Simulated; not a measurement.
**N₂H (quartet): inputs that go wrong**

2 inputs are run for N₂H (quartet) as typed; the log has to tell whether the result can be used and what must change.

Method: the settings change from run to run; program: unnamed code, Gaussian basis.

## (1) The geometry

The geometry is a PBE0/def2-TZVP stationary point (not a proven minimum) of the parent state, kept for this charge and spin.

3 atoms, charge 0, spin multiplicity 4.

Atoms are counted from 1 here; the program's logs count them from 0.

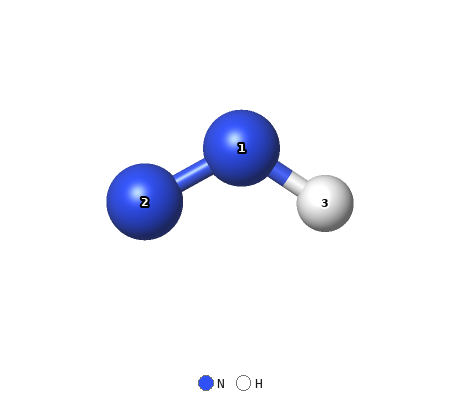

The geometry (nitrogen blue, hydrogen white); atoms are numbered from 1 in the order of the file.

## (2) Attempt 1

Contents of in.yaml:

```yaml
crystal:
  periodic: [false, false, false]
  atoms:
    - {symbol: N, position_ang: [0.000000, -0.129220, 0.530635]}
    - {symbol: N, position_ang: [0.000000, 0.078417, -0.615382]}
    - {symbol: H, position_ang: [0.000000, 0.705987, 1.177680]}
basis:
  gaussian: {orbitals: 6-31G}
magnetization: {spin_polarized: false, initial_magnetization: 3}
correlation: {active_space: {window: {electrons: 3, orbitals: 1}}}
```

On the command line:

```bash
$ dft run in.yaml --threads 1 --pin off --events-out ev --progress --plain --max-ram 2393MiB
```

What it wrote:

```text
Functional definition: HF
  name "HF"
  cite "Fock, Z. Phys. 61, 126 (1930) doi:10.1007/BF01340294"
  parent pbe
  exchange = exact_x
  correlation = 0
301 factors; integrals over basis functions are off by at most 2.2e-4 eV
mean field evaluation 1: about -2969.6032 eV, gradient 1.2e1 eV
mean field evaluation 2: about -2969.6147 eV, gradient 1.2e1 eV
mean field evaluation 4: about -2970.6714 eV, gradient 3.1e0 eV
mean field evaluation 8: about -2970.8993 eV, gradient 5.2e-1 eV
mean field evaluation 16: about -2970.9260 eV, gradient 4.9e-1 eV
mean field evaluation 32: about -2971.0250 eV, gradient 7.6e-3 eV
mean field evaluation 64: about -2971.0249 eV, gradient 3.4e-2 eV
mean field -2971.02504103 eV, -109.1831564249 hartree, gradient 1.9e-6 eV, S^2 3.750000; 6 other end points of the search recorded, 0 dependent functions left out
reference -2971.02504103 eV, -109.1831564249 hartree; 9, 6 occupied and 11, 14 virtual orbitals, 301 factors
Error: 3 electrons in 1 orbitals form no window around the highest filled level of the reference
```

Run time: 0.24 s. Hardware: 1 thread of Arm Neoverse V1, shared host.

Diagnosis: The run stopped with an error. The active window can't be built from these electrons and orbitals. To mend it, choose counts that fit the spin, the electrons and the basis.

## (3) Attempt 2

Contents of in.yaml:

```yaml
crystal:
  periodic: [false, false, false]
  atoms:
    - {symbol: N, position_ang: [0.000000, -0.129220, 0.530635]}
    - {symbol: N, position_ang: [0.000000, 0.078417, -0.615382]}
    - {symbol: H, position_ang: [0.000000, 0.705987, 1.177680]}
basis:
  gaussian: {orbitals: cc-pVDZ}
magnetization: {spin_polarized: false, initial_magnetization: 3}
correlation: {active_space: {ras: {orbitals: [4, 3, 24], electrons: 12, max_holes: 2, max_particles: 2}, fixed_orbitals: true}}
```

The command is unchanged.

What it wrote:

```text
Functional definition: HF
  name "HF"
  cite "Fock, Z. Phys. 61, 126 (1930) doi:10.1007/BF01340294"
  parent pbe
  exchange = exact_x
  correlation = 0
319 factors; integrals over basis functions are off by at most 1.6e-3 eV
mean field evaluation 1: about -2971.3037 eV, gradient 1.1e1 eV
mean field evaluation 2: about -2971.3066 eV, gradient 1.1e1 eV
mean field evaluation 4: about -2972.3030 eV, gradient 1.9e0 eV
mean field evaluation 8: about -2972.5220 eV, gradient 7.7e-1 eV
mean field evaluation 16: about -2972.5853 eV, gradient 8.1e-1 eV
mean field evaluation 32: about -2972.8779 eV, gradient 2.9e-6 eV
mean field evaluation 64: about -2972.8648 eV, gradient 9.7e-1 eV
mean field -2972.87789661 eV, -109.2512476114 hartree, gradient 2.6e-6 eV, S^2 3.750000; 6 other end points of the search recorded, 0 dependent functions left out
reference -2972.87789661 eV, -109.2512476114 hartree; 9, 6 occupied and 24, 27 virtual orbitals, 319 factors
Error: 12 electrons in 31 orbitals form no window around the highest filled level of the reference
```

Wall time 0.3 s (1 thread of Arm Neoverse V1, shared host).

Diagnosis: The run stopped with an error. The electron count of the restricted space is wrong. Cure: count the correlated electrons again.

## (4) How the runs ended

```tsv
attempt	level	ended	cause	time
1	CASSCF(3,1)/6-31G	stopped by an error	the active window can't be built from these electrons and orbitals	0.24 s
2	CISD/cc-pVDZ	stopped by an error	the electron count of the restricted space is wrong	0.3 s
```

2 stopped by an error.
